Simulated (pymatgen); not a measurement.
# What a change of the lattice constants does to the lines of Cr₂FeO₄

Cr₂FeO₄ (space group P1̄, No. 2); a = 5.992 Å, b = 6.001 Å, c = 6.033 Å, α = 119.4°, β = 91.3° and γ = 118.8° (computed by DFT). Kinematic patterns for Mo Kα₁ radiation (0.7093 Å), computed for this cell and for copies with all axes scaled by +0.5 % and +1.0 %.

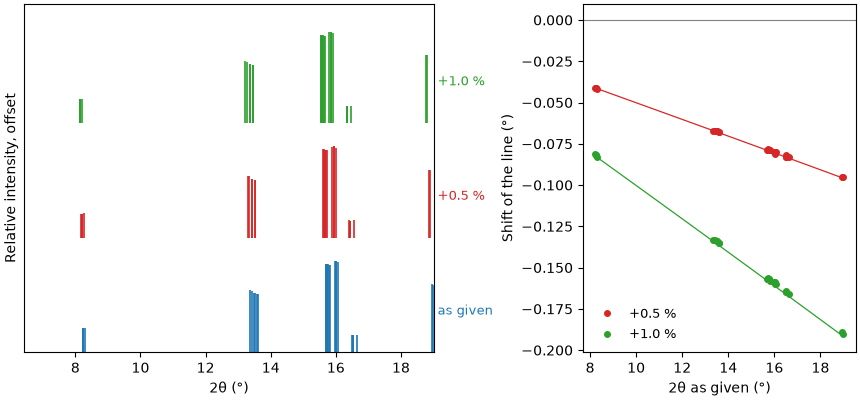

When every axis grows by 1.0 %, (001) at 8.22° moves by −0.08° and (202̄) at 19.00° by −0.19°. Differentiating Bragg's law gives Δ(2θ) = −2 tan θ · Δd/d (the curves on the right), so the same strain shifts lines at high angles most. That's why lattice constants are best taken from them. The run says nothing on whether this crystal structure is the stable one.

Run times and hardware (pymatgen, X-ray powder pattern, Cr2FeO4): 3 runs, 1.5 to 1.6 s each, on 1 thread of Arm Neoverse V1, shared host.
